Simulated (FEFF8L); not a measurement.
# Fine structure above the W L₃ edge of Sr₂NiWO₆

Sr₂NiWO₆ (space group I4/m, No. 87), with a = 5.557 Å and c = 7.913 Å. The EXAFS of the W atoms was computed with FEFF from the structure: scattering paths within 4.5 Å, amplitude factor 1. Left: the oscillations, weighted by k². Right: the size of their Fourier transform over k from 3 to 14.5 1/Å. Ticks at the foot mark the neighbours' distances.

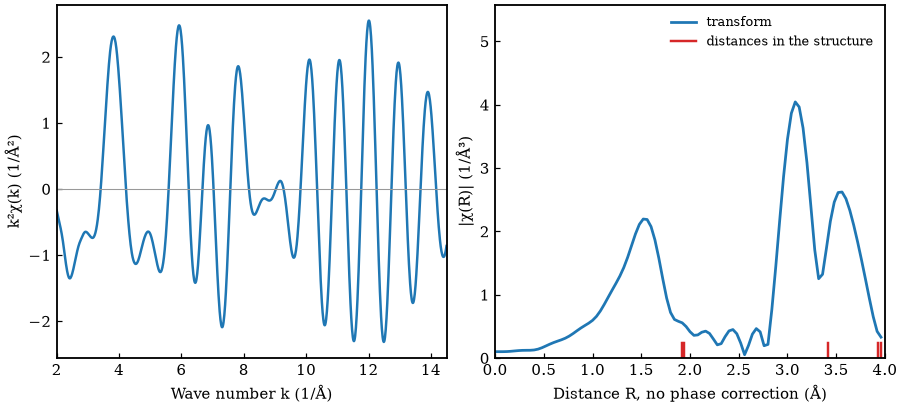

The transform's first clear peak stands at 1.54 Å, 0.39 Å short of the nearest shell (four O at 1.92 Å and two O at 1.94 Å): without a phase correction peaks appear at too small a distance. Farther out follow eight Sr at 3.41 Å, four Ni at 3.93 Å and two Ni at 3.96 Å. The highest peak lies at 3.09 Å. The curves are for 20 K; the thermal damping follows a Debye model with 400 K, an assumed value. As all pairs share one Debye temperature, stiff bonds come out too soft and soft ones too stiff.

Cost of the run (FEFF8L, EXAFS paths, Sr2NiWO6, core hole full): 12 s of wall time on 1 thread of Arm Neoverse V2, shared host.
